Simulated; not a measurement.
# Magnetic state of ErGa2 from several starts, part 2 of 2

A self-consistent run ends on one state, which hangs on the start. Several orders of ErGa2 are therefore started and their energies compared.

Plane-wave spin-polarised DFT; first run at LDA with U = 6 eV on Er f; each input names its own settings.

So far. Step 2 (Start 1: ferro +): The run ends ferromagnetic, with moments up to 2.90 μB. Step 3 (Start 2: antiferro q=(0,1/2,1/2) +−): The run ends antiferromagnetic, with moments up to 2.07 μB, 73.1 meV an atom below the first run in free energy.

In doubt: couplings from runs with rigid moments are approximate, which bears on exchange couplings and what follows from them; a part-filled 4f shell, where there is one, can sit in one of many states (in some of the runs), so energies may not be the lowest and differences between runs may mislead; derivatives with an open 4f shell can jump between states (in some of the runs), which bears on exchange couplings and what follows from them.

### Step 4. Run 3 (antiferro q=(0,1/2,0) +−)

Level of this step: LDA with U = 6 eV on Er f; plane-wave spin-polarised DFT, collinear, default PAW files, self-consistent single point.

This order needs a doubled cell of 6 atoms.

This run holds the same structure in another cell (c 5.822 → 4.000 Å, α 43.4 → 90.0°, β 111.3 → 90.0°).

The input, input.yaml:

```yaml
crystal:
  lattice:
    - [4.23, 0.0, 0.0]
    - [-4.23, 7.326574916, 0.0]
    - [0.0, 0.0, 4.0]
  atoms:
    - { symbol: Er, position: [0.0, 0.0, 0.0], spin: 3.0 }
    - { symbol: Er, position: [0.0, 0.5, 0.0], spin: -3.0 }
    - { symbol: Ga, position: [0.3333333333, 0.3333333334, 0.5] }
    - { symbol: Ga, position: [0.3333333333, 0.8333333333, 0.5] }
    - { symbol: Ga, position: [0.6666666667, 0.1666666666, 0.5] }
    - { symbol: Ga, position: [0.6666666667, 0.6666666666, 0.5] }
magnetization:
  spin_polarized: true
kpoints:
  mp_grid: { grid: [12, 6, 12] }
hamiltonian:
  xc: lda
  hubbard: { sites: [{ species: Er, l: f, u_eff: 6.0 }] }
scf:
  occupations: { method: fermi_dirac, width: 0.05 }
  lower_state_search: "off"
checkpoint:
  write: ground.run
  compress: false
  write_wavefunctions: false
  write_every: 100000
```

On the command line:

```
dft run input.yaml --threads 2 --pin off --max-ram 5120MiB --backend cpu --events-out ev --progress --plain --runs-dir out
```

Numbers of over 12 decimals in the logs are rounded to 6 here.

The program printed:

```text
Er: projections on atomic orbitals take those of the free atom [Kr 4d10] 4f12 5s2 5p6 5d0 6s2, of charge +0.00 (hamiltonian.pseudopotentials.projection_atoms); the dataset's partial waves leave at most 1.3e-4 of an orbital's norm unspanned inside its sphere
Ga: projections on atomic orbitals take those of the free atom [Ar] 3d10 4s2 4p1, of charge +0.00 (hamiltonian.pseudopotentials.projection_atoms); the dataset's partial waves leave at most 1.1e-6 of an orbital's norm unspanned inside its sphere
Engine: dft, aarch64-unknown-linux-gnu
Pseudopotentials: kind: paw
[...]
SCF iter  30: F=—  HF=-38554.822584 eV  |F-HF|=—  |Δ(HF+E_count)|=   1.95e-2  Δρ=1.43e-3 (↑1.43e-3 ↓1.25e-3)  dr2=4.64e-3  dr2_m=5.86e-4  M=0.011 μB ∫|m|=4.212 μB  β_m=0.72  ethr=5.68e-6  ⟨swp⟩=3.6  Hψ=58431  notcnv=0  defer=2445
SCF iter  31: F=—  HF=-38554.811318 eV  |F-HF|=—  |Δ(HF+E_count)|=   1.13e-2  Δρ=1.21e-2 (↑1.71e-3 ↓1.21e-2)  dr2=1.94e-1  dr2_m=3.95e-2  M=0.071 μB ∫|m|=4.291 μB  β_m=0.31  ethr=4.83e-6  ⟨swp⟩=3.3  Hψ=62281  notcnv=0  defer=2531  recentre
Error: SIGTERM received: cancelled by the caller after 31 completed SCF iterations
```

Elapsed: 4.7 min, on 2 threads of Arm Neoverse V2, shared host; peak memory 2.2 GiB.

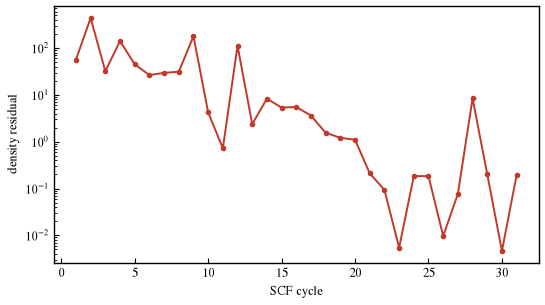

Residual by cycle in this run.

The run was cut off at its time limit.

After 31 cycles the residual stands at 0.19.

The program's message: “Error: SIGTERM received: cancelled by the caller after 31 completed SCF iterations”

### Step 5. Start 4: antiferro q=(0,0,1/2) +−

This order needs a doubled cell of 6 atoms.

This run holds the same structure in another cell (b 8.460 → 4.230 Å, c 5.822 → 8.000 Å, α 43.4 → 90.0°, β 111.3 → 90.0°).

input.yaml, the sections that differ from step 4:

```yaml
crystal:
  lattice:
    - [4.23, 0.0, 0.0]
    - [-2.115, 3.663287458, 0.0]
    - [0.0, 0.0, 8.0]
  atoms:
    - { symbol: Er, position: [0.0, 0.0, 0.0], spin: 3.0 }
    - { symbol: Er, position: [0.0, 0.0, 0.5], spin: -3.0 }
    - { symbol: Ga, position: [0.3333333333, 0.6666666667, 0.25] }
    - { symbol: Ga, position: [0.3333333333, 0.6666666667, 0.75] }
    - { symbol: Ga, position: [0.6666666667, 0.3333333333, 0.25] }
    - { symbol: Ga, position: [0.6666666667, 0.3333333333, 0.75] }
kpoints:
  mp_grid: { grid: [12, 12, 6] }
# magnetization, hamiltonian, scf, checkpoint: as in step 4
```

The program printed:

```text
Er: projections on atomic orbitals take those of the free atom [Kr 4d10] 4f12 5s2 5p6 5d0 6s2, of charge +0.00 (hamiltonian.pseudopotentials.projection_atoms); the dataset's partial waves leave at most 1.3e-4 of an orbital's norm unspanned inside its sphere
Ga: projections on atomic orbitals take those of the free atom [Ar] 3d10 4s2 4p1, of charge +0.00 (hamiltonian.pseudopotentials.projection_atoms); the dataset's partial waves leave at most 1.1e-6 of an orbital's norm unspanned inside its sphere
Engine: dft, aarch64-unknown-linux-gnu
Pseudopotentials: kind: paw
[...]
SCF iter 104: F=—  HF=-38554.390226 eV  |F-HF|=—  |Δ(HF+E_count)|=   5.44e-2  Δρ=4.90e-4 (↑4.90e-4 ↓4.90e-4)  dr2=4.87e-4  dr2_m=2.33e-6  M=0.000 μB ∫|m|=5.871 μB  ethr=1.39e-7  ⟨swp⟩=7.4  Hψ=33193  notcnv=0
SCF iter 105: F=—  HF=-38554.390204 eV  |F-HF|=—  |Δ(HF+E_count)|=   2.19e-5  Δρ=1.11e-4 (↑1.11e-4 ↓1.11e-4)  dr2=1.39e-5  dr2_m=8.64e-6  M=0.000 μB ∫|m|=5.861 μB  ethr=1.39e-7  ⟨swp⟩=4.5  Hψ=26188  notcnv=0
SCF iter 106: F=—  HF=-38554.390208 eV  |F-HF|=—  |Δ(HF+E_count)|=   3.92e-6  Δρ=1.95e-5 (↑1.95e-5 ↓1.95e-5)  dr2=1.20e-6  dr2_m=1.91e-8  M=0.000 μB ∫|m|=5.860 μB  ethr=1.45e-8  ⟨swp⟩=4.3  Hψ=16797  notcnv=0
```

The job ended after 4.7 min (2 threads; peak memory 2 GiB).

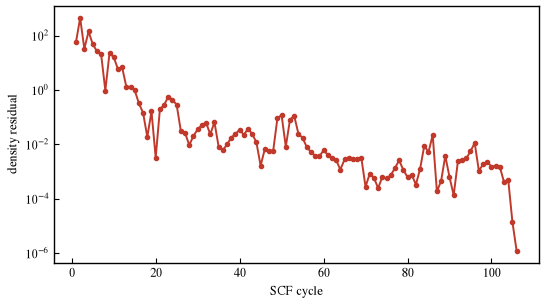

Residual by cycle in this run.

The run was cut off at its time limit.

After 106 cycles the residual stands at 1.2e-6.

### Step 6. Ranking

Lowest of the starts tried; no proof of the ground state. Ranking, by row:

```
               typed order        final state  order kept  energy over the lowest (meV an atom)  energy (meV a magnetic atom)  largest moment (μB)  net moment (μB a cell)  atoms
antiferro q=(0,1/2,1/2) +-  antiferromagnetic         yes                                     0                             0                2.068                       0      6
                   ferro +      ferromagnetic         yes                                  73.1                         219.3                2.897                   2.938      3
```

### Step 7. Outcome

| Item | Value |
| --- | --- |
| lowest state found | antiferromagnetic (typed antiferro q=(0,1/2,1/2) +−) |
| largest site moment in that state | 2.07 μB |
| net moment a cell in that state | 0 μB |
| next state | ferromagnetic, 219 meV a magnetic atom higher |

Of the runs that finished, the antiferromagnetic state from the start «antiferro q=(0,1/2,1/2) +−» lies lowest, with moments up to 2.07 μB, 219 meV a magnetic atom below the next, a ferromagnetic state. A coupling run on the lowest state with moments reads a negative rotation (-0.52 meV a cell at q = (0.00, 0.31, 0.00) of its cell, a point of a coarse mesh), so another order, collinear or not, may lie lower; for orders in the ranking the self-consistent energies outweigh this reading. Not in the ranking, since the run did not finish: «antiferro q=(0,1/2,0) +−» and «antiferro q=(0,0,1/2) +−».

What this leaves open: Only free energies at a smearing of 0.05 eV are compared; with states at the Fermi level the differences shift at zero width. Only 2 distinct end states were reached, which is no proof of the ground state: further patterns and wavevectors are not in the ranking. The cell is a database entry; whether it is the phase that this substance takes at low temperature was not checked, so the results belong to this structure alone. The program's own search for lower states was off in the run that this rests on. The orders lie much further apart than the couplings allow: they ended in unlike orbital states under U, so the ranking is not one of magnetic orders alone and the state may not be the lowest. Open f shells have many stationary orbital fillings and no spin–orbit coupling acts here, so the state need not be the lowest and spin-only moments miss the orbital part.

[Logs and program files are shortened in this print: banners, set-up blocks, solver, clock and traceback lines can be left out without a mark of their own.]

[Logs are printed without paths, hosts, clocks, repeated set-up lines and the standing remarks that a program may print on its own settings, such as how far it seeks lower states.]

[Hosts, paths, dates, database ids (printed as entryN), source tags and the programs' standing remarks are cut or masked in the printed files.]

[Where a cell is said to come from a database of computed structures, the database is the Materials Project.]
